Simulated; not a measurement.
Run report: KSi$_{4}$, single-point calculation

KSi$_{4}$ (Cmmm, 5 atoms in the cell), computed with DFT, r2SCAN, plane waves, PAW, no spin polarisation.

The structure was made by a generator, so it may or may not be a known phase. Figures and captions count atoms from 1; the log counts them from 0 in places.

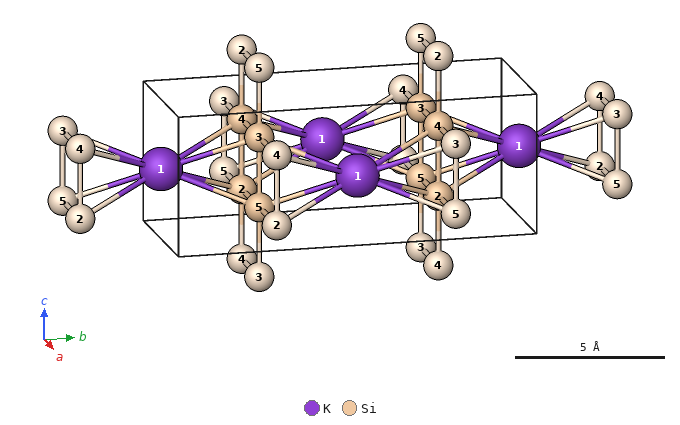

Figure 1. The input geometry (ball-and-stick view of the cell 2 times as large as that of the calculation, set on its symmetry axes, seen slightly off an axis; neighbours outside the cell are drawn fainter; atoms are numbered from 1 in the order of the input). An atom can appear more than once, as a periodic image.

Results in brief:

- outcome: converged
- space group (tolerance 0.01 Å): Cmmm (65)
- electrons treated: 25
- free energy: −4096.4183 eV
- Fermi energy: 3.928 eV
- gap on the k-point mesh: none (metallic)
- pressure: −0.61 GPa
- largest force (length of the vector): 0.001 eV/Å
- hardware: 1 thread of Intel Xeon @ 2.50GHz (Skylake/Cascade Lake), 189 GiB of memory available, shared host
- wall time: 65 s
- peak memory: 0.96 GiB

Remarks:

Settings chosen away from the usual ones: hamiltonian.xc set to r2scan (from pbe); basis.ecutwfc removed.

Input:
```yaml
crystal:
  lattice:
    - [2.4315691587, -6.2129143005, 0.0]
    - [2.4315691587, 6.2129143005, 0.0]
    - [0.0, 0.0, 4.8632343685]
  atoms:
    - { symbol: K, position: [0.5, 0.5, 0.5] }
    - { symbol: Si, position: [0.0, 0.5, 0.2493131793] }
    - { symbol: Si, position: [0.5, 0.0, 0.7506868207] }
    - { symbol: Si, position: [0.0, 0.5, 0.7506868207] }
    - { symbol: Si, position: [0.5, 0.0, 0.2493131793] }
kpoints:
  mp_grid: { grid: [8, 8, 8] }
hamiltonian:
  xc: r2scan
scf:
  occupations: { method: gaussian, width: 0.1 }
output:
  forces: true
  eigenvalues: true
  stress: true
```

Launched with:
```bash
dft run input.yaml --threads 1 --pin off --max-ram 2560MiB --backend cpu --events-out ev --progress --plain --runs-dir out
```

Log:
```
Engine: dft, x86_64-unknown-linux-gnu
Pseudopotentials: kind: paw
Pseudopotential: K, paw, valence charge 9, recommended cutoff 500 eV (meta_gga), K.paw
Pseudopotential: Si, paw, valence charge 4, recommended cutoff 500 eV (meta_gga), Si.paw
Functional definition: r2SCAN
  parameter k0 = 0.174
  parameter k1 = 0.065
  parameter a1 = 4.9479
  exchange = r2scan_x(k0 = k0, k1 = k1, a1 = a1)
  correlation = r2scan_c
Crystal: 5 atoms, lattice volume = 146.939 Å³
Basis set: ecut = 500 eV, 3727 PW (Γ), exchange–correlation on 200×200×144 points (64 copies of the dense FFT grid, shifted against one another)
Bands: 18, of which v1, the nominal top of the filled ones, is band 13 counted from 1 (12 counted from 0)
Symmetry: 8 space group operations
Space group: Cmmm (ITA 65), of the structure as read, at distance tolerance 5.3e-5 Å
k-points: 105 of 512
Non-local potential: K, projectors of the file, l = 0: 3, l = 1: 2, l = 2: 2
Non-local potential: Si, projectors of the file, l = 0: 2, l = 1: 2, l = 2: 2
PAW form: soft (Blöchl's): semilocal exchange-correlation on the pseudo side does not see the compensation charge
PAW frozen core: K, regenerated for the run's functional (the file was generated under x = pbe(κ = 0.804, μ = 0.2195149727645171), c = pbe(β = 0.06672455060314922))
PAW frozen core: Si, regenerated for the run's functional (the file was generated under x = pbe(κ = 0.804, μ = 0.2195149727645171), c = pbe(β = 0.06672455060314922))
PAW one-centre angular grid: K, 302 points (default); XC on 160 Gauss nodes
PAW one-centre angular grid: Si, 302 points (default); XC on 160 Gauss nodes
Initial density: superposition of atomic densities (neutral atoms: chi_scale 0, normalization atom), corrected by the library's trained network
Initial wavefunctions: pseudopotential atomic-orbital guess
Functional: x = r2scan, c = r2scan; τ floored in thin density (d = 2e-4 eV/Å³)
SCF iter   1: F=—  HF=-4096.372085 eV  |F-HF|=—  |Δ(HF+E_count)|=         —  Δρ=3.53e-3  dr2=2.07e-2  dr2_τ=1.61e-2  ethr=1.77e-3  ⟨swp⟩=7.8  Hψ=12278  notcnv=0
preconditioner: auto → LDOS  [metal: Δε(μ)=0.029 eV  Ē_g=9.989 eV  σ=0.100 eV  W_gap=0.16  n_scr=26 (ndim 8)  ℏωp=14.7 eV  f_vac=0.100  D(μ)=1.80/eV (n_scr^D=8)  β→1.0]
SCF iter   2: F=—  HF=-4096.417407 eV  |F-HF|=—  |Δ(HF+E_count)|=   4.53e-2  Δρ=9.20e-4  dr2=9.57e-4  dr2_τ=2.03e-4  ethr=8.28e-5  ⟨swp⟩=2.0  Hψ=4388  notcnv=0  defer=128
SCF iter   3: F=—  HF=-4096.418234 eV  |F-HF|=—  |Δ(HF+E_count)|=   8.27e-4  Δρ=3.84e-4  dr2=1.72e-4  dr2_τ=4.45e-5  ethr=3.83e-6  ⟨swp⟩=2.0  Hψ=3072  notcnv=0  defer=128
SCF iter   4: F=—  HF=-4096.418218 eV  |F-HF|=—  |Δ(HF+E_count)|=   1.61e-5  Δρ=6.71e-5  dr2=5.62e-6  dr2_τ=2.71e-7  ethr=6.87e-7  ⟨swp⟩=2.2  Hψ=2963  notcnv=0  defer=128
SCF iter   5: F=—  HF=-4096.418276 eV  |F-HF|=—  |Δ(HF+E_count)|=   5.80e-5  Δρ=1.23e-5  dr2=2.95e-7  dr2_τ=6.69e-9  ethr=2.25e-8  ⟨swp⟩=2.0  Hψ=2653  notcnv=0  defer=128
SCF iter   6: F=-4096.418276 eV  HF=-4096.418276 eV  |F-HF|=7.46e-9  |Δ(HF+E_count)|=   1.99e-7  Δρ=2.77e-6  dr2=1.29e-8  dr2_τ=6.61e-10  ethr=4.00e-10  ⟨swp⟩=10.1  Hψ=10981  notcnv=0
SCF 1 converged in 6 iterations: F = -4096.418276 eV  dr2 = 1.29e-8
  greatest PAW one-centre occupation: 0.989 electrons in one spin orbital (limit 2), on the K atom at site 0 (counted from 0), in its partial waves of l = 0
```

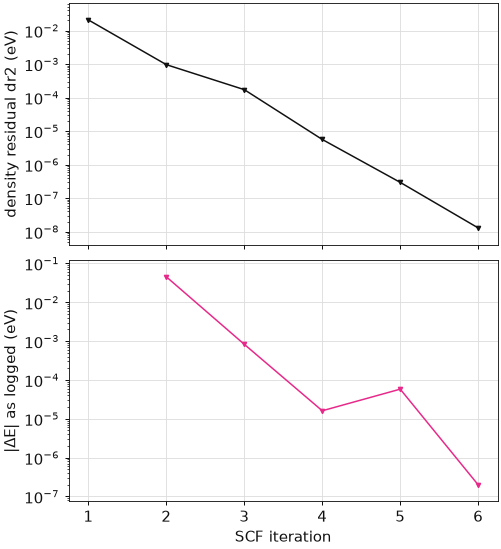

Figure 2. Convergence of the self-consistent field: density residual dr2 and size of the energy change against the SCF iteration. The residual falls at every step.

```
SCF converged after 6 iterations
Free energy (F): -4096.418276 eV
Harris-Foulkes:  -4096.418276 eV  (|F-HF|=7.46e-9)
Internal energy: -4096.409204 eV  (E = F + TS)
E sigma→0 (E₀):  -4096.413740 eV
Entropy (-TS):   -0.009072 eV (-1.814 meV/atom)
Fermi energy:    3.928312 eV
--- Per-component energies (eV) ---
  E_band       = -139.841637
  E_kinetic    = 411.824647
  E_local      = -918.248317  (includes V_loc(G=0)·N_el)
  E_nonlocal   = 111.989048
  E_hartree    = 325.910331
  E_xc         = -337.721727
  E_vxc        = -383.287854  (∫ρ·V_xc dr)
  E_paw        = -2864.428129  (= ΣΔE_a)
  E_vpaw       = -33.614424  (= ΣTr[D̂ρ^β])
  E_aug_tail   = 0.000018  (compensation charges beyond the density's cutoff)
  E_vtau       = 19.673262  (kinetic-family band-sum trace: ∫τ·v_τ [+ j·A + Jᵃ·Aᵃ] dr)
  E_ewald      = -825.233159
  E_core_change = -0.501917  (= ΣΔE_core)
  E_smearing   = -0.009072  (= −TS)
  E_closure    = 0.000000  (closes the sum)
  Σ components = -4096.418276   (vs F -4096.418276, Δ=0.00e0)
--- Forces (eV/Å), atoms counted from 1 ---
  atom   1  K      0.00000000     0.00000000     0.00000000
  atom   2  Si     0.00000000     0.00000000     0.00067148
  atom   3  Si     0.00000000     0.00000000    -0.00067148
  atom   4  Si     0.00000000     0.00000000    -0.00067148
  atom   5  Si     0.00000000     0.00000000     0.00067148
  max |Σ_I F_I| component: 2.17e-19 eV/Å
--- Stress (GPa, compression-positive) ---
       -0.841383       0.000000       0.000000
        0.000000      -0.151675       0.000000
        0.000000       0.000000      -0.833999
  P = ⅓ Tr σ = -0.6090 GPa (-6.090 kbar)
--- Band table (eV; the first three rows and the last of 105) ---
  k-point 0: bands = ["-28.5727", "-11.3253", "-11.3209", "-11.2464", "-8.1482", "-2.2151", "-2.1965", "-1.4546", "-1.4202", "0.3019", "2.8492", "2.8576", "4.7641", "4.9143", "5.0207", "5.2165", "7.1768", "7.2978"]
  k-point 1: bands = ["-28.5726", "-11.3290", "-11.3206", "-11.2458", "-8.0469", "-3.3208", "-2.1170", "-1.3297", "-0.1579", "0.3920", "2.2223", "2.4548", "4.4087", "4.8780", "5.1077", "6.0015", "7.2602", "7.8847"]
  k-point 2: bands = ["-28.5724", "-11.3379", "-11.3199", "-11.2444", "-7.7439", "-4.5705", "-1.8238", "-1.0590", "0.6615", "1.1700", "1.6061", "1.6332", "3.4656", "5.2110", "5.3680", "7.4457", "7.4942", "8.0074"]
  k-point 104: bands = ["-28.5720", "-11.3480", "-11.3198", "-11.2610", "-6.5216", "-6.4769", "-0.6691", "-0.6414", "-0.0454", "0.0042", "1.3288", "1.5170", "5.4844", "5.6303", "6.1177", "6.6990", "8.2330", "8.3780"]
```
